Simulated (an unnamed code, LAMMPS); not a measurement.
# Aqueous NH4+ and HSO4-, 4.9 mol of salt per kg of water at 330 K (179 atoms): cost and accuracy of settings

Aim: see how far forces, energy, pressure and gap of aqueous NH4+ and HSO4-, 4.9 mol of salt per kg of water at 330 K (179 atoms) move when the settings change, and what each change costs. A setting counts as converged where the r.m.s. difference of forces stays under 1 % of the r.m.s. force.

Calculated with the unnamed code; Kohn-Sham DFT, PBE+D4, PAW (set soft_2), plane waves.

## (1) The starting structure

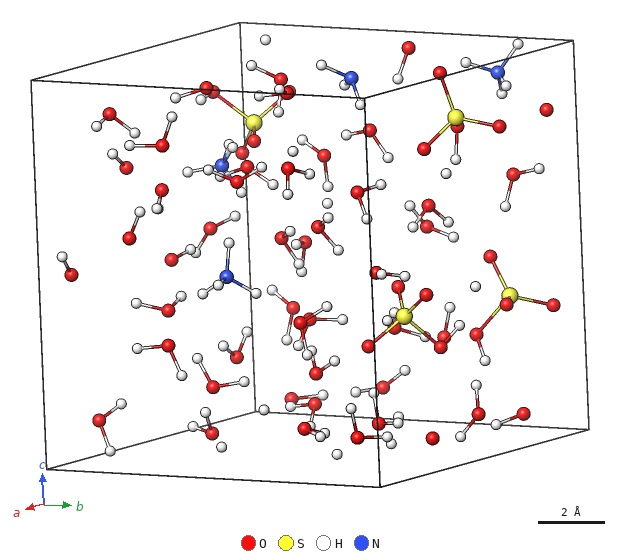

Start, viewed slightly off an axis; oxygen red, sulfur yellow, hydrogen white, nitrogen blue. Bonds to atoms that aren't drawn are left out. Some periodic images of atoms are drawn too.

The cell holds 179 atoms: 61 O, 4 S, 110 H and 4 N. Its edges and angles: a = 11.956 Å, b = 11.956 Å, c = 11.956 Å, α = 90.0°, β = 90.0°, γ = 90.0°. 45 H2O, 4 NH4+, 4 HSO4- placed at random, at 1.24 g/cm³; overlaps pushed apart, then 10 ps at 420 K with MMFF94 bonds, angles, torsions, charges and radii (Halgren, J. Comput. Chem. 17, 490 (1996)) in harmonic and 12-6 forms; SPC/E water (Berendsen, Grigera and Straatsma, J. Phys. Chem. 91, 6269 (1987)). Snapshot after 20 ps at 330 K and fixed volume.

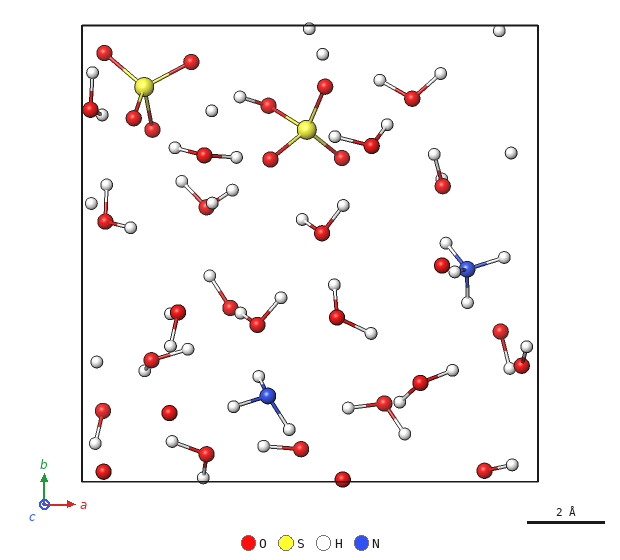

A slice 6 Å thick through the middle of the cell. Bonds to atoms that aren't drawn are left out.

Before any run, some limits are plain. The network of contacts between molecules at the start is that of the classical potential that made the cell, and needn't be the one that DFT or experiment would give. The concentration wasn't checked against solubility and may exceed it. The density was typed from a rule of thumb and may lie off the real one at this temperature. Only the Γ point is sampled, in a cell whose shortest periodic width is 12 Å.

## (2) The classical run that made the cell

A classical potential supplies the starting structure, since it reaches far longer times than DFT.

This step: classical MD, MMFF94 bonds, angles, torsions, charges and radii (Halgren, J. Comput. Chem. 17, 490 (1996)) in harmonic and 12-6 forms; SPC/E water (Berendsen, Grigera and Straatsma, J. Phys. Chem. 91, 6269 (1987)) (LAMMPS 22 Jul 2025 - Update 4).

in.lmp

```
# aqueous NH4+ and HSO4-, 4.9 mol of salt per kg of water
units real
atom_style full
boundary p p p
bond_style harmonic
angle_style harmonic
dihedral_style opls
improper_style harmonic
special_bonds lj 0 0 0.5 coul 0 0 0.75
read_data data.lmp
neigh_modify delay 0 every 1 check yes one 4000
comm_modify cutoff 12.0
timestep 0.5
thermo_style custom step time temp pe press density
thermo_modify norm yes
# push overlapping molecules apart
pair_style soft 2.6
pair_coeff * * 0.0
variable a equal ramp(1,60)
fix ad all adapt 1 pair soft a * * v_a
velocity all create 420 38066 mom yes dist gaussian
fix lim all nve/limit 0.03
fix lan all langevin 420 420 50 38067 zero yes
thermo 1000
run 3000 post no
unfix ad
pair_style lj/cut/coul/long 9.0
pair_modify mix arithmetic tail yes
pair_coeff 1 1 0.0763 3.0430   # O
pair_coeff 2 2 0.2681 3.4180   # S
pair_coeff 3 3 0.0763 3.0960   # O
pair_coeff 4 4 0.0100 1.2000   # H
pair_coeff 5 5 0.0721 3.3270   # N
pair_coeff 6 6 0.1553 3.1660   # O
# [... 20 lines left out ...]
compute msd all msd com yes
thermo 5000
fix md all nvt temp 330 330 100
run 20000 post no
print "== T330: mean square displacement over the hold $(c_msd[4]:%.2f) A^2"
unfix md
uncompute msd
write_dump all custom T330.dump id type xs ys zs modify sort id
```

Launch:

```sh
$ lmp -in in.lmp -log none -nocite
```

Numbers of over 12 decimals in the logs are rounded to 6 here.

Log:

```text
LAMMPS (22 Jul 2025 - Update 4)
Reading data file ...
  orthogonal box = (0 0 0) to (11.956 11.956 11.956)
  179 atoms
  orthogonal box = (0 0 0) to (11.956 11.956 11.956)
  126 bonds
  97 angles
  12 dihedrals
   Step          Time           Temp          PotEng         Press         Density
         0   0              420            0.58737777     11298.858      1.234999
      1000   500            410.02139      1.2750624      56109.228      1.234999
      2000   1000           371.12089      1.259648       56285.612      1.234999
      3000   1500           398.99337      1.2376173      72783.47       1.234999
PPPM initialization ...
WARNING: System is not charge neutral, net charge = -0.0004
  G vector (1/distance) = 0.30724608
  grid = 8 8 8
  estimated relative force accuracy = 6.1763652e-05
   Step          Time           Temp          PotEng         Press         Density
      3000   1500           398.99337     -2.1606687      52592.221      1.234999
      3100   1550           398.99337     -9.489447      -2089.9617      1.234999
      3200   1600           398.99337     -9.8199502      1921.9859      1.234999
      3277   1638.5         398.99337     -9.8592126      245.35819      1.234999
[... 2 lines left out ...]
  Stopping criterion = energy tolerance
  Energy initial, next-to-last, final =
     -2.16066867361645  -9.85915441723823  -9.85921257315025
  Force two-norm initial, final = 863.25495 5.6905514
  Iterations, force evaluations = 277 548
   Step          Time           Temp          PotEng         Press         Density
         0   0              420           -9.8592126      543.47449      1.234999
      1000   500            455.39756     -8.4423228      65.724423      1.234999
      2000   1000           383.74328     -8.6346392      2937.8227      1.234999
   Step          Time           Temp          PotEng         Press         Density
      2000   1000           513.58123     -9.0225407      10086.623      1.234999
[... 5 lines left out ...]
   Step          Time           Temp          PotEng         Press         Density
[... 4 lines left out ...]
   Step          Time           Temp          PotEng         Press         Density
[... 2 lines left out ...]
     25000   24000          351.29387     -8.9900867      2046.478       1.234999
     30000   29000          327.34852     -8.9922201     -2148.1739      1.234999
     35000   34000          348.12213     -8.9939798      1591.9224      1.234999
     37000   36000          355.47018     -8.891308       252.60606      1.234999
== T330: mean square displacement over the hold 18.45 A^2
```

The input also reads data.lmp (atoms, bonds and types; not printed here).

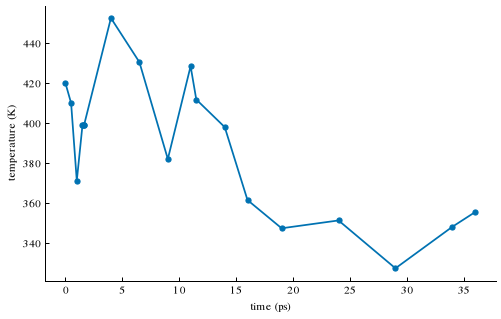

Temperature against time.

## (3) Plane-wave single point

This run is the reference for what follows, at a cutoff of 420 eV.

input.yaml

```yaml
crystal:
  lattice:
    - [11.956, 0.0, 0.0]
    - [0.0, 11.956, 0.0]
    - [0.0, 0.0, 11.956]
  atoms:
    - { symbol: O, position: [0.40903, 0.82411, 0.2644] }
    - { symbol: S, position: [0.4929, 0.77138, 0.3538] }
    - { symbol: O, position: [0.57009, 0.70945, 0.28503] }
    - { symbol: O, position: [0.41319, 0.70625, 0.41442] }
    - { symbol: O, position: [0.53327, 0.8659, 0.41928] }
    - { symbol: H, position: [0.34648, 0.84338, 0.31231] }
    - { symbol: O, position: [0.27478, 0.81545, 0.81181] }
    - { symbol: S, position: [0.3819, 0.88014, 0.85316] }
    - { symbol: O, position: [0.39682, 0.84696, 0.96835] }
    - { symbol: O, position: [0.3533, 0.992, 0.83101] }
    - { symbol: O, position: [0.46322, 0.83251, 0.78204] }
    - { symbol: H, position: [0.28469, 0.81291, 0.72785] }
    - { symbol: O, position: [0.13779, 0.99864, 0.84223] }
    - { symbol: S, position: [0.09269, 0.08901, 0.76031] }
    - { symbol: O, position: [0.00552, 0.1434, 0.82947] }
    - { symbol: O, position: [0.04751, 0.02162, 0.67311] }
    - { symbol: O, position: [0.19191, 0.15022, 0.73105] }
    - { symbol: H, position: [0.21479, 0.00996, 0.83404] }
    - { symbol: O, position: [0.15456, 0.77151, 0.25671] }
    - { symbol: S, position: [0.13654, 0.86507, 0.3579] }
    - { symbol: O, position: [0.04924, 0.93968, 0.32427] }
    - { symbol: O, position: [0.23983, 0.91998, 0.35349] }
    - { symbol: O, position: [0.11358, 0.79663, 0.45209] }
    - { symbol: H, position: [0.18758, 0.81525, 0.19674] }
    - { symbol: "N", position: [0.05559, 0.80437, 0.91694] }
    - { symbol: H, position: [0.10952, 0.74386, 0.94774] }
    - { symbol: H, position: [0.02534, 0.84949, 0.98759] }
    - { symbol: H, position: [0.00051, 0.77926, 0.85349] }
    - { symbol: H, position: [0.11106, 0.86278, 0.89368] }
    - { symbol: "N", position: [0.84438, 0.46551, 0.4931] }
    - { symbol: H, position: [0.92608, 0.49132, 0.48526] }
    - { symbol: H, position: [0.84535, 0.3923, 0.44635] }
    [... 141 atom lines left out ...]
    - { symbol: O, position: [0.48046, 0.07106, 0.46497] }
    - { symbol: H, position: [0.39836, 0.07763, 0.47953] }
    - { symbol: H, position: [0.49843, 0.99283, 0.44143] }
    - { symbol: O, position: [0.86553, 0.6947, 0.11647] }
    - { symbol: H, position: [0.78562, 0.70398, 0.09355] }
    - { symbol: H, position: [0.90619, 0.76699, 0.10569] }
kpoints:
  mp_grid: { grid: [1, 1, 1] }
hamiltonian:
  xc: pbe
  dispersion: d4
scf:
  occupations: { method: gaussian, width: 0.05 }
output:
  forces: true
  stress: true
  populations: true
  dos:
    method: { smearing: { sigma: 0.15 } }
    de: 0.1
    projected: { site_lists: { H: [H], "N": ["N"], O: [O], S: [S] } }
  eigenvalues: true
  write_density: true
  write_potential: true
  volumetric_format: npy
  elf: true
```

Launch:

```sh
$ dft run input.yaml --threads 8 --pin off --max-ram 15872MiB --backend cpu --events-out ev --progress --plain --runs-dir out
```

Log:

```text
Engine: dft, aarch64-unknown-linux-gnu
Pseudopotentials: kind: paw
Pseudopotential: O, paw, valence charge 6, recommended cutoff 420 eV (normal), O.paw
Pseudopotential: S, paw, valence charge 6, recommended cutoff 420 eV (normal), S.paw
Pseudopotential: H, paw, valence charge 1, recommended cutoff 420 eV (normal), H.paw
Pseudopotential: N, paw, valence charge 5, recommended cutoff 420 eV (normal), N.paw
Functional definition: PBE
  parameter kappa = 0.804
  parameter beta = 0.066725
  exchange = pbe_x(kappa = kappa, mu = beta*pi^2/3)
  correlation = pbe_c(beta = beta)
Crystal: 179 atoms, lattice volume = 1709.062 Å³
Basis set: ecut = 420 eV, 33371 PW (Γ), exchange–correlation on 160×160×160 points (8 copies of the dense FFT grid, shifted against one another)
Bands: 439, of which v1, the nominal top of the filled ones, is band 260 counted from 1 (259 counted from 0)
Symmetry: 1 space group operations
Space group: P1 (ITA 1), of the structure as read, at distance tolerance 1.2e-4 Å
k-points: 1
Non-local potential: O, projectors of the file, l = 0: 2, l = 1: 2, l = 2: 1
Non-local potential: S, projectors of the file, l = 0: 2, l = 1: 2, l = 2: 2
Non-local potential: H, projectors of the file, l = 0: 2, l = 1: 1
Non-local potential: N, projectors of the file, l = 0: 2, l = 1: 2, l = 2: 1
PAW form: soft (Blöchl's): semilocal exchange-correlation on the pseudo side does not see the compensation charge
PAW one-centre angular grid: O, 110 points (default); XC on 64 Gauss nodes
PAW one-centre angular grid: S, 110 points (default); XC on 64 Gauss nodes
PAW one-centre angular grid: H, 110 points (default); XC on 64 Gauss nodes
PAW one-centre angular grid: N, 110 points (default); XC on 64 Gauss nodes
Initial density: superposition of atomic densities (neutral atoms: chi_scale 0, normalization atom), corrected by the library's trained network
Initial wavefunctions: pseudopotential atomic-orbital guess
Functional: x = pbe(κ = 0.804, μ = 0.219515), c = pbe(β = 0.066725)
SCF iter   1: F=—  HF=-41523.440546 eV  |F-HF|=—  |Δ(HF+E_count)|=         —  Δρ=3.43e-3  dr2=2.65e-1  ethr=1.77e-3  ⟨swp⟩=5.0  Hψ=1962  notcnv=0  defer=153
preconditioner: auto → Resta (q_TF=auto, 2.238 Å⁻¹)  ε∞=2.3  [insulator: Δε(μ)=4.237 eV  Ē_g=17.708 eV  σ=0.050 eV  W_gap=1.00  n_scr=340 (ndim 8)  ℏωp=20.3 eV  f_vac=0.241  D(μ)=0.00/eV (n_scr^D=0)  ε∞_Penn≈2.3]
SCF iter   2: F=—  HF=-41523.304473 eV  |F-HF|=—  |Δ(HF+E_count)|=   1.36e-1  Δρ=1.78e-3  dr2=5.80e-2  ethr=5.09e-5  ⟨swp⟩=2.0  Hψ=770  notcnv=0  defer=170
SCF iter   3: F=—  HF=-41523.285245 eV  |F-HF|=—  |Δ(HF+E_count)|=   1.92e-2  Δρ=7.70e-4  dr2=1.52e-2  ethr=1.11e-5  ⟨swp⟩=2.0  Hψ=537  notcnv=0  defer=170
SCF iter   4: F=—  HF=-41523.281274 eV  |F-HF|=—  |Δ(HF+E_count)|=   3.97e-3  Δρ=2.56e-4  dr2=1.22e-3  ethr=2.93e-6  ⟨swp⟩=2.0  Hψ=525  notcnv=0  defer=170
SCF iter   5: F=—  HF=-41523.281208 eV  |F-HF|=—  |Δ(HF+E_count)|=   6.64e-5  Δρ=1.36e-4  dr2=2.71e-4  ethr=2.35e-7  ⟨swp⟩=2.0  Hψ=528  notcnv=0  defer=170
SCF iter   6: F=—  HF=-41523.281211 eV  |F-HF|=—  |Δ(HF+E_count)|=   3.67e-6  Δρ=5.13e-5  dr2=3.75e-5  ethr=5.21e-8  ⟨swp⟩=2.0  Hψ=527  notcnv=0  defer=170
SCF iter   7: F=—  HF=-41523.280848 eV  |F-HF|=—  |Δ(HF+E_count)|=   3.64e-4  Δρ=1.52e-5  dr2=3.16e-6  ethr=7.20e-9  ⟨swp⟩=2.0  Hψ=695  notcnv=0  defer=170
SCF iter   8: F=—  HF=-41523.280849 eV  |F-HF|=—  |Δ(HF+E_count)|=   1.89e-6  Δρ=8.09e-6  dr2=9.77e-7  ethr=6.08e-10  ⟨swp⟩=3.0  Hψ=529  notcnv=0  defer=170
SCF iter   9: F=-41523.280849 eV  HF=-41523.280849 eV  |F-HF|=1.43e-8  |Δ(HF+E_count)|=   2.23e-8  Δρ=2.10e-6  dr2=6.64e-8  ethr=1.92e-11  ⟨swp⟩=20.0  Hψ=4284  notcnv=0
SCF 1 converged in 9 iterations: F = -41523.280849 eV  dr2 = 6.64e-8
  greatest PAW one-centre occupation: 0.882 electrons in one spin orbital (limit 2), on the O atom at site 21 (counted from 0), in its partial waves of l = 0
WARN: The input density's exchange-correlation potential varies sharply where the density is thin. Do not read a vacuum level from v_tot or v_xc, or from such a field of the output density. On a cell that repeats whose density bears no net charge and no dipole along the vacuum's axis use v_es (v_loc + v_h of the components); [...]
SCF converged after 9 iterations
Free energy (F): -41523.280849 eV
Harris-Foulkes:  -41523.280849 eV  (|F-HF|=1.43e-8)
Internal energy: -41523.280849 eV  (E = F + TS)
E sigma→0 (E₀):  -41523.280849 eV
Fermi energy:    0.925896 eV
--- Per-component energies (eV) ---
  E_band       = -4709.185517
  E_kinetic    = 13222.687884
  E_local      = -43002.724500  (includes V_loc(G=0)·N_el)
  E_nonlocal   = 3410.592560
  E_hartree    = 15840.543795
  E_xc         = -6080.680052
  E_vxc        = -7624.020662  (∫ρ·V_xc dr)
  E_paw        = -12652.937499  (= ΣΔE_a)
  E_vpaw       = -2396.835799  (= ΣTr[D̂ρ^β])
  E_aug_tail   = 0.023708  (compensation charges beyond the density's cutoff)
  E_ewald      = -12253.514804
  E_disp       = -7.271941  (pairwise vdW)
  E_smearing   = -0.000000  (= −TS)
  E_closure    = -0.000000  (closes the sum)
  Σ components = -41523.280849   (vs F -41523.280849, Δ=0.00e0)
--- Forces (eV/Å), atoms counted from 1 ---
  atom   1  O      0.93854284     0.32829464    -1.20045231
  atom   2  S     -0.62290871     2.07397082    -1.26803463
  atom   3  O      0.93756554    -0.51533471     1.05002687
  atom   4  O     -0.76007427    -2.40653248     2.78660975
  atom   5  O      0.55700793    -0.39474851    -0.11153220
  atom   6  H     -1.03322085     0.77371905     0.03146553
  atom   7  O     -1.06140247    -0.82108103    -0.71038742
  atom   8  S     -2.55503656    -2.40148912     0.98614970
  atom   9  O     -0.03084524     0.10998087     1.14546072
  atom  10  O      0.04866040     4.09126095    -0.00998832
  atom  11  O      3.29493336    -1.07285012    -2.04849661
  atom  12  H     -0.67392320    -0.57896260     0.59501026
  atom  13  O     -1.84110948    -0.24915270     1.35721412
  atom  14  S     -1.61310795    -0.63211332     1.39730262
[...]
atom 178  H      0.42725376     0.40288006     0.40923799
  atom 179  H     -0.90274386     0.10341105     0.04245364
  max |Σ_I F_I| component: 7.80e-5 eV/Å
--- Stress (GPa, compression-positive) ---
        1.035526       0.386605      -0.296548
        0.386604       1.198616      -0.883499
       -0.296548      -0.883499      -0.661065
  P = ⅓ Tr σ = 0.5244 GPa (5.244 kbar)
--- Band table (eV) ---
  k-point 0: bands = ["-26.3999", "-25.8667", "-25.7317", "-25.5743", [... 423 levels ...], "11.8657", "11.8936", "11.9374", "11.9792", "12.0247", "12.0589", "12.0963", "12.1300", "12.2115", "12.2412", "12.2873", "12.3099"]
--- Löwdin populations: 179 sites ---
  site symbol       q [e]
     0      O      6.6661
     1      S      3.4877
     2      O      6.6815
[...]
178      H      0.6268
  spilling = 0.013568 (of n_electrons = 520.000000)
```

Wall time 21 s (8 threads of Arm Neoverse V1, shared host); peak memory 2.3 GiB.

In the SCF lines HF is the Harris–Foulkes energy and dr2 the Hartree energy of the density residual, in eV; the loop may stop once dr2 is under the threshold and the program's other checks hold. Hψ counts applications of the Hamiltonian.

The program notes that the exchange-correlation potential is rough where the density is thin.

Read from the output:

| Property | Result |
| --- | --- |
| free energy | -41523.2808 eV |
| free energy per atom | -231.9736 eV/atom |
| SCF cycles | 9 |
| pressure | 0.5244 GPa |
| r.m.s. force component | 0.8213 eV/Å |
| longest force | 4.663 eV/Å |
| Fermi energy | 0.9259 eV |
| gap (highest filled to lowest empty level) | 4.049 eV |
| spilling of the projection | 0.01357 |

The r.m.s. force component of 0.82 eV/Å and the pressure of 0.52 GPa set the scale for the differences below.

## (4) Dispersion D3(BJ)

One dispersion term is swapped for another; the reference holds D4. Such a term doesn't depend on the density, so the levels stay.

This step: Kohn-Sham DFT, PBE+D3(BJ), PAW (set soft_2), plane waves (unnamed code).

Changes to input.yaml since step 3:

```diff
@@ -11,3 +11,3 @@
   xc: pbe
-  dispersion: d4
+  dispersion: d3bj
 scf:
@@ -23,5 +23 @@
   eigenvalues: true
-  write_density: true
-  write_potential: true
-  volumetric_format: npy
-  elf: true
```

Log:

```text
[...]
Crystal: 179 atoms, lattice volume = 1709.062 Å³
Basis set: ecut = 420 eV, 33371 PW (Γ), exchange–correlation on 160×160×160 points (8 copies of the dense FFT grid, shifted against one another)
Bands: 439, of which v1, the nominal top of the filled ones, is band 260 counted from 1 (259 counted from 0)
Symmetry: 1 space group operations
[...]
k-points: 1
[...]
SCF iter   1: F=—  HF=-41524.100897 eV  |F-HF|=—  |Δ(HF+E_count)|=         —  Δρ=3.43e-3  dr2=2.65e-1  ethr=1.77e-3  ⟨swp⟩=5.0  Hψ=1962  notcnv=0  defer=153
[...]
SCF iter   8: F=—  HF=-41523.941200 eV  |F-HF|=—  |Δ(HF+E_count)|=   1.89e-6  Δρ=8.09e-6  dr2=9.77e-7  ethr=6.08e-10  ⟨swp⟩=3.0  Hψ=529  notcnv=0  defer=170
SCF iter   9: F=-41523.941200 eV  HF=-41523.941200 eV  |F-HF|=1.46e-8  |Δ(HF+E_count)|=   2.23e-8  Δρ=2.10e-6  dr2=6.61e-8  ethr=1.92e-11  ⟨swp⟩=14.0  Hψ=3106  notcnv=0
SCF 1 converged in 9 iterations: F = -41523.941200 eV  dr2 = 6.61e-8
[...]
SCF converged after 9 iterations
Free energy (F): -41523.941200 eV
[...]
Internal energy: -41523.941200 eV  (E = F + TS)
E sigma→0 (E₀):  -41523.941200 eV
Fermi energy:    0.925896 eV
[...]
Σ components = -41523.941200   (vs F -41523.941200, Δ=0.00e0)
--- Forces (eV/Å), atoms counted from 1 ---
  atom   1  O      0.94794173     0.32546454    -1.20698637
  atom   2  S     -0.61630819     2.07262853    -1.26611015
  atom   3  O      0.93896216    -0.51663123     1.05688861
  atom   4  O     -0.75707904    -2.40724322     2.79037157
[...]
atom 179  H     -0.89731222     0.11141247     0.04186694
  max |Σ_I F_I| component: 7.31e-5 eV/Å
--- Stress (GPa, compression-positive) ---
        1.010349       0.383236      -0.296075
        0.383236       1.174424      -0.883048
       -0.296075      -0.883048      -0.683463
  P = ⅓ Tr σ = 0.5004 GPa (5.004 kbar)
--- Band table (eV) ---
[...]
--- Löwdin populations: 179 sites ---
  site symbol       q [e]
     0      O      6.6661
     1      S      3.4877
     2      O      6.6815
[...]
178      H      0.6268
  spilling = 0.013568 (of n_electrons = 520.000000)
```

The job ended after 18 s (8 threads; peak memory 2.3 GiB; 2.2 min of CPU time).

Forces differ from the reference by 8.1 meV/Å r.m.s., 0.99 % of their size; the pressure by -0.024 GPa.

(Part 1 of 4 ends here.)

[Logs are printed without paths, hosts, clocks, repeated set-up lines and the standing remarks that a program may print on its own settings, such as how far it seeks lower states.]

[Hosts, paths, dates, database ids (printed as entryN), source tags and the programs' standing remarks are cut or masked in the printed files.]

[The MMFF94 radii named for the starting cell were scaled by 0.96; in molecules described by MMFF94, hydrogen bound to N, O or S took a small fixed 12-6 site in their place.]
